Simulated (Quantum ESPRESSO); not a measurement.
# Collinear magnetic orders of Mn2N with Quantum ESPRESSO, part 2 of 2

Wanted: the moments of Mn2N and the energy of each order that was tried.

Quantum ESPRESSO 7.5; LDA with U = 4 eV on Mn d (ortho-atomic projectors); plane waves with GBRV 1.5 LDA potentials, no spin-orbit coupling.

So far, absolute magnetization (μB): step 2 (start 1: ferro ++++++++) 28.4.

## (3) Run 2, typed as antiferro +−+++−−−

The input, pw.in:

```
&CONTROL
  calculation = 'scf'
  prefix = 'pwscf'
  outdir = './tmp'
  pseudo_dir = './pseudo'
  disk_io = 'nowf'
/
&SYSTEM
  ibrav = 0
  celldm(1) = 8
  nat = 12
  ntyp = 3
  ecutwfc = 40
  ecutrho = 280
  nbnd = 87
  occupations = 'smearing'
  smearing = 'fd'
  degauss = 0.00367493
  nspin = 2
  starting_magnetization(1) = 0.3
  starting_magnetization(2) = -0.3
  starting_magnetization(3) = 0
/
&ELECTRONS
  conv_thr = 2.4d-08
  electron_maxstep = 150
  mixing_beta = 0.3
/
ATOMIC_SPECIES
Mn1    54.9380 mn_lda_v1.5.uspp.F.UPF
Mn2    54.9380 mn_lda_v1.5.uspp.F.UPF
N      14.0070 n_lda_v1.2.uspp.F.UPF
CELL_PARAMETERS alat
   1.0371544611463    0.0000000000000    0.0000000000000
   0.0000000000000    1.3282226101311    0.0000000000000
   0.0000000000000    0.0000000000000    1.1509540518066
ATOMIC_POSITIONS crystal
Mn1     0.7454643500    0.3765306000    0.0823664100
Mn2     0.2454643500    0.1234694000    0.9176335900
Mn1     0.7545356500    0.1234694000    0.5823664100
Mn1     0.2545356500    0.3765306000    0.4176335900
Mn1     0.7454643500    0.6234694000    0.5823664100
Mn2     0.2454643500    0.8765306000    0.4176335900
Mn2     0.7545356500    0.8765306000    0.0823664100
Mn2     0.2545356500    0.6234694000    0.9176335900
N       0.0000000000    0.3721698000    0.7500000000
N       0.5000000000    0.1278302000    0.2500000000
N       0.0000000000    0.6278302000    0.2500000000
N       0.5000000000    0.8721698000    0.7500000000
K_POINTS automatic
4 4 4 0 0 0
HUBBARD {ortho-atomic}
U Mn1-3d 4.0000
U Mn2-3d 4.0000
```

Command:

```sh
$ OMP_NUM_THREADS=1 mpirun -n 4 pw.x -nk 4 -in pw.in > pw.out
```

What it wrote:

```text
[banner, memory and clock lines left out]
Program PWSCF v.7.5 starts

     bravais-lattice index     =            0
     lattice parameter (alat)  =       8.0000  a.u.
     unit-cell volume          =     811.7873 (a.u.)^3
     number of atoms/cell      =           12
     number of atomic types    =            3
     number of electrons       =       140.00
     number of Kohn-Sham states=           87
     kinetic-energy cutoff     =      40.0000  Ry
     charge density cutoff     =     280.0000  Ry
     scf convergence threshold =      2.4E-08
     mixing beta               =       0.3000
     number of iterations used =            8  plain     mixing
     Exchange-correlation= SLA  PZ   NOGX NOGC
                           (   1   1   0   0   0   0   0)
     Hubbard projectors: ortho-atomic
     Hubbard parameters of DFT+U (Dudarev formulation) in eV:
     U(Mn1-3d) =  4.0000
     U(Mn2-3d) =  4.0000

     Internal variables: lda_plus_u =T, lda_plus_u_kind = 0

     Internal variables: orbital_resolved =F, hub_pot_fix =F, apply_U = F

     celldm(1)=   8.000000  celldm(2)=   0.000000  celldm(3)=   0.000000
     celldm(4)=   0.000000  celldm(5)=   0.000000  celldm(6)=   0.000000

     crystal axes: (cart. coord. in units of alat)
               a(1) = (   1.037154   0.000000   0.000000 )
               a(2) = (   0.000000   1.328223   0.000000 )
               a(3) = (   0.000000   0.000000   1.150954 )

     reciprocal axes: (cart. coord. in units 2 pi/alat)
               b(1) = (  0.964177  0.000000  0.000000 )
               b(2) = (  0.000000  0.752886  0.000000 )
               b(3) = (  0.000000  0.000000  0.868844 )

     PseudoPot. # 1 for Mn read from file:
     mn_lda_v1.5.uspp.F.UPF
     Pseudo is Ultrasoft + core correction, Zval = 15.0

     PseudoPot. # 2 for Mn read from file:
     mn_lda_v1.5.uspp.F.UPF
     Pseudo is Ultrasoft + core correction, Zval = 15.0

     PseudoPot. # 3 for N  read from file:
     n_lda_v1.2.uspp.F.UPF
     Pseudo is Ultrasoft + core correction, Zval =  5.0

     atomic species   valence    mass     pseudopotential
     Mn1              15.00    54.93800     Mn( 1.00)
     Mn2              15.00    54.93800     Mn( 1.00)
     N                 5.00    14.00700     N ( 1.00)

     Starting magnetic structure
     atomic species   magnetization
     Mn1             0.300
     Mn2            -0.300
     N               0.000

     No symmetry found

   Cartesian axes

     site n.     atom                  positions (alat units)
         1        Mn1    tau(   1) = (   0.7731617   0.5001165   0.0948000  )
         2        Mn2    tau(   2) = (   0.2545844   0.1639948   1.0561541  )
         3        Mn1    tau(   3) = (   0.7825700   0.1639948   0.6702770  )
         4        Mn1    tau(   4) = (   0.2639928   0.5001165   0.4806771  )
         5        Mn1    tau(   5) = (   0.7731617   0.8281062   0.6702770  )
         6        Mn2    tau(   6) = (   0.2545844   1.1642278   0.4806771  )
         7        Mn2    tau(   7) = (   0.7825700   1.1642278   0.0948000  )
         8        Mn2    tau(   8) = (   0.2639928   0.8281062   1.0561541  )
         9        N      tau(   9) = (   0.0000000   0.4943243   0.8632155  )
        10        N      tau(  10) = (   0.5185772   0.1697870   0.2877385  )
        11        N      tau(  11) = (   0.0000000   0.8338983   0.2877385  )
        12        N      tau(  12) = (   0.5185772   1.1584356   0.8632155  )

     number of k points=    36  Fermi-Dirac smearing, width (Ry)=  0.0037
                       cart. coord. in units 2pi/alat
        k(    1) = (   0.0000000   0.0000000   0.0000000), wk =   0.0156250
        k(    2) = (   0.0000000   0.0000000   0.2172111), wk =   0.0312500
        k(    3) = (   0.0000000   0.0000000  -0.4344222), wk =   0.0156250
        k(    4) = (   0.0000000   0.1882215   0.0000000), wk =   0.0312500
        k(    5) = (   0.0000000   0.1882215   0.2172111), wk =   0.0312500
        [... 31 further k-points ...]

     Dense  grid:    64209 G-vectors     FFT dimensions: (  45,  60,  50)

     Smooth grid:    27743 G-vectors     FFT dimensions: (  36,  45,  40)

     Check: negative core charge=   -0.000067
     Generating pointlists ...
     new r_m :   0.1896 (alat units)  1.5164 (a.u.) for type    1
     new r_m :   0.1896 (alat units)  1.5164 (a.u.) for type    2
     new r_m :   0.1896 (alat units)  1.5164 (a.u.) for type    3

     Initial potential from superposition of free atoms

     starting charge     135.9994, renormalised to     140.0000

     STARTING HUBBARD OCCUPATIONS:

     =================== HUBBARD OCCUPATIONS ===================
     ------------------------ ATOM    1 ------------------------
     Tr[ns(  1)] (up, down, total) =   5.00000  0.00000  5.00000
     Atomic magnetic moment for atom   1 =   5.00000
     [... lines left out ...]
     ------------------------ ATOM    2 ------------------------
     Tr[ns(  2)] (up, down, total) =   0.00000  5.00000  5.00000
     Atomic magnetic moment for atom   2 =  -5.00000
     [... lines left out ...]
     ------------------------ ATOM    3 ------------------------
     Tr[ns(  3)] (up, down, total) =   5.00000  0.00000  5.00000
[...]
=================== HUBBARD OCCUPATIONS ===================
     ------------------------ ATOM    1 ------------------------
     Tr[ns(  1)] (up, down, total) =   4.42915  0.44359  4.87274
     Atomic magnetic moment for atom   1 =   3.98557
     [... lines left out ...]
     ------------------------ ATOM    2 ------------------------
     Tr[ns(  2)] (up, down, total) =   0.46764  4.37902  4.84666
     Atomic magnetic moment for atom   2 =  -3.91138
     [... lines left out ...]
     ------------------------ ATOM    3 ------------------------
     Tr[ns(  3)] (up, down, total) =   4.40404  0.44170  4.84574
     Atomic magnetic moment for atom   3 =   3.96234
     [... lines left out ...]
     ------------------------ ATOM    4 ------------------------
     Tr[ns(  4)] (up, down, total) =   4.38954  0.47533  4.86487
     Atomic magnetic moment for atom   4 =   3.91422
     [... lines left out ...]
     ------------------------ ATOM    5 ------------------------
     Tr[ns(  5)] (up, down, total) =   4.37906  0.46773  4.84679
     Atomic magnetic moment for atom   5 =   3.91133
     [... lines left out ...]
     ------------------------ ATOM    6 ------------------------
     Tr[ns(  6)] (up, down, total) =   0.44364  4.42912  4.87276
     Atomic magnetic moment for atom   6 =  -3.98548
     [... lines left out ...]
     ------------------------ ATOM    7 ------------------------
     Tr[ns(  7)] (up, down, total) =   0.47522  4.38949  4.86471
     Atomic magnetic moment for atom   7 =  -3.91427
     [... lines left out ...]
     ------------------------ ATOM    8 ------------------------
     Tr[ns(  8)] (up, down, total) =   0.44177  4.40396  4.84573
     Atomic magnetic moment for atom   8 =  -3.96219
     [... lines left out ...]
     Number of occupied Hubbard levels =   38.8600

     total energy              =   -1766.98556032 Ry
     estimated scf accuracy    <       8.35518787 Ry

     total magnetization       =     0.00 Bohr mag/cell
     absolute magnetization    =    31.41 Bohr mag/cell

     iteration #  2     ecut=    40.00 Ry     beta= 0.30
     Davidson diagonalization with overlap
     ethr =  5.97E-03,  avg # of iterations =  2.5

     total energy              =   -1768.57617682 Ry
     estimated scf accuracy    <       0.33519981 Ry

     total magnetization       =     0.00 Bohr mag/cell
     absolute magnetization    =    31.82 Bohr mag/cell

     [... further iterations left out ...]

     iteration # 20     ecut=    40.00 Ry     beta= 0.30
     Davidson diagonalization with overlap
     ethr =  2.67E-11,  avg # of iterations =  4.6

     total energy              =   -1768.73452525 Ry
     estimated scf accuracy    <       0.00000003 Ry

     total magnetization       =    -0.00 Bohr mag/cell
     absolute magnetization    =    30.65 Bohr mag/cell

     iteration # 21     ecut=    40.00 Ry     beta= 0.30
     Davidson diagonalization with overlap
     ethr =  2.39E-11,  avg # of iterations =  2.6

     Magnetic moment per site  (integrated on atomic sphere of radius R)
     atom   1 (R=0.190)  charge= 12.0334  magn=  3.2529
     atom   2 (R=0.190)  charge= 12.0380  magn= -3.1756
     atom   3 (R=0.190)  charge= 12.0318  magn=  3.2472
     atom   4 (R=0.190)  charge= 12.0456  magn=  3.1545
     atom   5 (R=0.190)  charge= 12.0364  magn=  3.1750
     atom   6 (R=0.190)  charge= 12.0349  magn= -3.2535
     atom   7 (R=0.190)  charge= 12.0472  magn= -3.1550
     atom   8 (R=0.190)  charge= 12.0303  magn= -3.2466
     atom   9 (R=0.190)  charge=  4.3214  magn= -0.0344
     atom  10 (R=0.190)  charge=  4.3191  magn= -0.0143
     atom  11 (R=0.190)  charge=  4.3208  magn=  0.0143
     atom  12 (R=0.190)  charge=  4.3198  magn=  0.0343

     End of self-consistent calculation

     =================== HUBBARD OCCUPATIONS ===================
     ------------------------ ATOM    1 ------------------------
     Tr[ns(  1)] (up, down, total) =   4.65810  0.81557  5.47368
     Atomic magnetic moment for atom   1 =   3.84253
     [... lines left out ...]
     ------------------------ ATOM    2 ------------------------
     Tr[ns(  2)] (up, down, total) =   0.87626  4.62920  5.50547
     Atomic magnetic moment for atom   2 =  -3.75294
     [... lines left out ...]
     ------------------------ ATOM    3 ------------------------
     Tr[ns(  3)] (up, down, total) =   4.65315  0.81993  5.47308
     Atomic magnetic moment for atom   3 =   3.83322
     [... lines left out ...]
     ------------------------ ATOM    4 ------------------------
     Tr[ns(  4)] (up, down, total) =   4.62800  0.90030  5.52830
     Atomic magnetic moment for atom   4 =   3.72771
     [... lines left out ...]
     ------------------------ ATOM    5 ------------------------
     Tr[ns(  5)] (up, down, total) =   4.62921  0.87629  5.50550
     Atomic magnetic moment for atom   5 =   3.75293
     [... lines left out ...]
     ------------------------ ATOM    6 ------------------------
     Tr[ns(  6)] (up, down, total) =   0.81556  4.65810  5.47366
     Atomic magnetic moment for atom   6 =  -3.84254
     [... lines left out ...]
     ------------------------ ATOM    7 ------------------------
     Tr[ns(  7)] (up, down, total) =   0.90030  4.62801  5.52830
     Atomic magnetic moment for atom   7 =  -3.72771
     [... lines left out ...]
     ------------------------ ATOM    8 ------------------------
     Tr[ns(  8)] (up, down, total) =   0.81994  4.65316  5.47310
     Atomic magnetic moment for atom   8 =  -3.83322
     [... lines left out ...]
     Number of occupied Hubbard levels =   43.9611

     [... lines left out ...]
     the Fermi energy is    17.6247 ev

!    total energy              =   -1768.73452525 Ry
     estimated scf accuracy    <       0.00000002 Ry
     smearing contrib. (-TS)   =      -0.00268892 Ry
     internal energy E=F+TS    =   -1768.73183633 Ry

     The total energy is F=E-TS. E is the sum of the following terms:
     one-electron contribution =    -733.71256534 Ry
     hartree contribution      =     449.66505777 Ry
     xc contribution           =    -233.59018472 Ry
     ewald contribution        =   -1252.26495761 Ry
     Hubbard energy            =       1.17081357 Ry

     total magnetization       =    -0.00 Bohr mag/cell
     absolute magnetization    =    30.65 Bohr mag/cell

     convergence has been achieved in  21 iterations
```

Elapsed: 3.2 min, on 4 MPI ranks of Intel Xeon Platinum 8488C (Sapphire Rapids), shared host; peak memory 1.1 GiB.

Spin moment in the atom's sphere by atom:

| atom | spin moment in the atom's sphere (μB) |
| --- | --- |
| Mn1 | 3.25 |
| Mn2 | -3.18 |
| Mn3 | 3.25 |
| Mn4 | 3.15 |
| Mn5 | 3.17 |
| Mn6 | -3.25 |
| Mn7 | -3.15 |
| Mn8 | -3.25 |
| N9 | -0.03 |
| N10 | -0.01 |
| N11 | 0.01 |
| N12 | 0.03 |

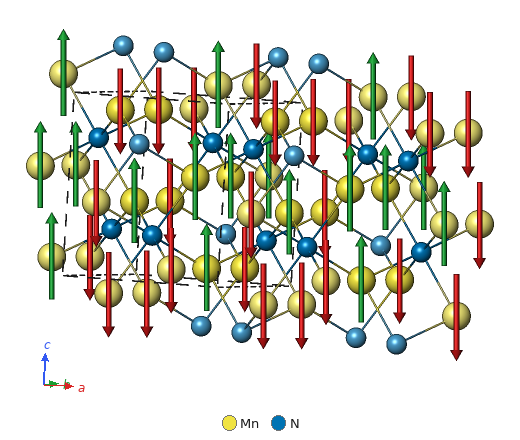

Spin moment in the atom's sphere as arrows, the longest 3.25 μB. Up and down stand for the sign. Arrows give size and sign along the axis of quantisation, drawn up and down the page. The two directions have two colours. 2×1×1 cells are drawn. Some periodic images of atoms are drawn too.

Read from the output:

| Item | Value |
| --- | --- |
| smearing term TS | 0.03658 eV |
| magnetization | 0 μB |
| absolute magnetization | 30.65 μB |
| final state | antiferromagnetic |

## (4) Run 3 (antiferro +−+−+−−+)

Changes to pw.in since step 3:

```diff
@@ -40,3 +40,3 @@
 Mn1     0.7545356500    0.1234694000    0.5823664100
-Mn1     0.2545356500    0.3765306000    0.4176335900
+Mn2     0.2545356500    0.3765306000    0.4176335900
 Mn1     0.7454643500    0.6234694000    0.5823664100
@@ -44,3 +44,3 @@
 Mn2     0.7545356500    0.8765306000    0.0823664100
-Mn2     0.2545356500    0.6234694000    0.9176335900
+Mn1     0.2545356500    0.6234694000    0.9176335900
 N       0.0000000000    0.3721698000    0.7500000000
```

What it wrote:

```text
     [... lines left out ...]
Program PWSCF v.7.5 starts
     [... lines left out ...]
     number of atoms/cell      =           12
     [... lines left out ...]
     number of electrons       =       140.00
     number of Kohn-Sham states=           87
     kinetic-energy cutoff     =      40.0000  Ry
     charge density cutoff     =     280.0000  Ry
     scf convergence threshold =      2.4E-08
     [... lines left out ...]
     No symmetry found
     [... lines left out ...]
     number of k points=    36  Fermi-Dirac smearing, width (Ry)=  0.0037
     [... lines left out ...]
     iteration # 21     ecut=    40.00 Ry     beta= 0.30
     [... lines left out ...]
     Magnetic moment per site  (integrated on atomic sphere of radius R)
     atom   1 (R=0.190)  charge= 12.0459  magn=  3.1828
     atom   2 (R=0.190)  charge= 12.0474  magn= -3.1834
     atom   3 (R=0.190)  charge= 12.0236  magn=  3.2731
     atom   4 (R=0.190)  charge= 12.0221  magn= -3.2725
     atom   5 (R=0.190)  charge= 12.0278  magn=  3.1984
     atom   6 (R=0.190)  charge= 12.0293  magn= -3.1990
     atom   7 (R=0.190)  charge= 12.0372  magn= -3.1977
     atom   8 (R=0.190)  charge= 12.0355  magn=  3.1971
     atom   9 (R=0.190)  charge=  4.3221  magn= -0.0271
     atom  10 (R=0.190)  charge=  4.3204  magn=  0.0271
     atom  11 (R=0.190)  charge=  4.3213  magn=  0.0226
     atom  12 (R=0.190)  charge=  4.3197  magn= -0.0227
     [... lines left out ...]
     Tr[ns(  1)] (up, down, total) =   4.64024  0.87832  5.51856
     [... lines left out ...]
     Tr[ns(  2)] (up, down, total) =   0.87833  4.64025  5.51858
     [... lines left out ...]
     Tr[ns(  3)] (up, down, total) =   4.65695  0.79719  5.45414
     [... lines left out ...]
     Tr[ns(  4)] (up, down, total) =   0.79720  4.65695  5.45415
     [... lines left out ...]
     Tr[ns(  5)] (up, down, total) =   4.62842  0.84893  5.47734
     [... lines left out ...]
     Tr[ns(  6)] (up, down, total) =   0.84892  4.62842  5.47734
     [... lines left out ...]
     Tr[ns(  7)] (up, down, total) =   0.86258  4.63697  5.49955
     [... lines left out ...]
     Tr[ns(  8)] (up, down, total) =   4.63696  0.86256  5.49952
     [... lines left out ...]
     the Fermi energy is    17.6270 ev
!    total energy              =   -1768.75742342 Ry
     estimated scf accuracy    <       0.00000002 Ry
     smearing contrib. (-TS)   =      -0.00273355 Ry
     [... lines left out ...]
     total magnetization       =    -0.00 Bohr mag/cell
     absolute magnetization    =    30.81 Bohr mag/cell
     convergence has been achieved in  21 iterations
```

Elapsed: 3.2 min, on 4 MPI ranks; peak memory 1.1 GiB; 13 min of CPU time.

Spin moment in the atom's sphere by atom:

```
atom  spin moment in the atom's sphere (μB)
 Mn1                                   3.18
 Mn2                                  -3.18
 Mn3                                   3.27
 Mn4                                  -3.27
 Mn5                                   3.20
 Mn6                                  -3.20
 Mn7                                  -3.20
 Mn8                                   3.20
  N9                                  -0.03
 N10                                   0.03
 N11                                   0.02
 N12                                  -0.02
```

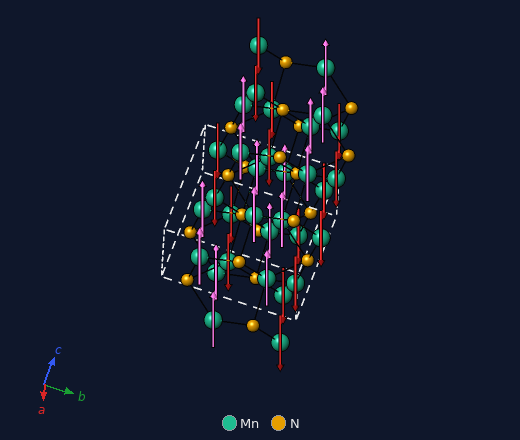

Spin moment in the atom's sphere as arrows, the longest 3.27 μB. Up and down stand for the sign. Arrows give size and sign along the axis of quantisation, drawn up and down the page. The two directions have two colours. 2×1×2 cells are drawn. Some periodic images of atoms are drawn too.

This step gave:

```yaml
smearing_term_ts: 0.03719 eV
magnetization: 0 μB
absolute_magnetization: 30.81 μB
final_state: antiferromagnetic
```

## (5) The states side by side

An order is kept where moments of 0.15 μB or more survive with the typed signs; meshes match where a doubled cell samples the same k points as the first cell.

Orders:

| start | final state | typed order kept | energy over the lowest (meV a seeded atom) | largest site moment (μB) | net moment (μB a cell of the first run) | mesh matched | CPU time (s) |
| --- | --- | --- | --- | --- | --- | --- | --- |
| ferro ++++++++ | ferromagnetic | yes | 334.1 | 3.022 | 26.76 | yes | 484.7 |
| antiferro +-+++--- | antiferromagnetic | yes | 38.94 | 3.254 | 0 | yes | 777.5 |
| antiferro +-+-+--+ | antiferromagnetic | yes | 0 | 3.273 | 0 | yes | 765.4 |

## (6) Occupations of the corrected shells in the lowest state

Occupations of the Hubbard shells:

```
block  type  shell  spin  electrons             occupation numbers
    1   Mn1     3d    up       4.64  0.864 0.896 0.945 0.963 0.972
    1   Mn1     3d  down     0.8783  0.092 0.095 0.154 0.192 0.345
    2   Mn2     3d    up     0.8783  0.092 0.095 0.154 0.192 0.345
    2   Mn2     3d  down       4.64  0.864 0.896 0.945 0.963 0.972
    3   Mn1     3d    up      4.657  0.877 0.901 0.943 0.964 0.972
    3   Mn1     3d  down     0.7972  0.092 0.097 0.155 0.206 0.247
    4   Mn2     3d    up     0.7972  0.092 0.097 0.155 0.206 0.247
    4   Mn2     3d  down      4.657  0.877 0.901 0.943 0.964 0.972
    5   Mn1     3d    up      4.628  0.865 0.884 0.940 0.969 0.970
    5   Mn1     3d  down     0.8489  0.075 0.098 0.171 0.219 0.286
    6   Mn2     3d    up     0.8489  0.075 0.098 0.171 0.219 0.286
    6   Mn2     3d  down      4.628  0.865 0.884 0.940 0.969 0.970
    7   Mn2     3d    up     0.8626  0.083 0.108 0.132 0.197 0.342
    7   Mn2     3d  down      4.637  0.882 0.893 0.933 0.963 0.965
    8   Mn1     3d    up      4.637  0.882 0.893 0.933 0.963 0.965
    8   Mn1     3d  down     0.8626  0.083 0.108 0.132 0.197 0.342
```

## (7) What came out

```
lowest state found      : antiferromagnetic (from antiferro +-+-+--+)
largest site moment     : 3.27 μB
next state with moments : antiferromagnetic, 38.9 meV a seeded atom higher
```

**Reading.** Only these 3 starts were compared; other wavevectors, canted and longer-period orders were not.

[Logs and program files are shortened in this print: banners, set-up blocks, solver, clock and traceback lines can be left out without a mark of their own.]

[Logs are printed without paths, hosts, clocks, repeated set-up lines and the standing remarks that a program may print on its own settings, such as how far it seeks lower states.]

[Hosts, paths, dates, database ids (printed as entryN), source tags and the programs' standing remarks are cut or masked in the printed files.]

[Where a cell is said to come from a database of computed structures, the database is the Materials Project.]
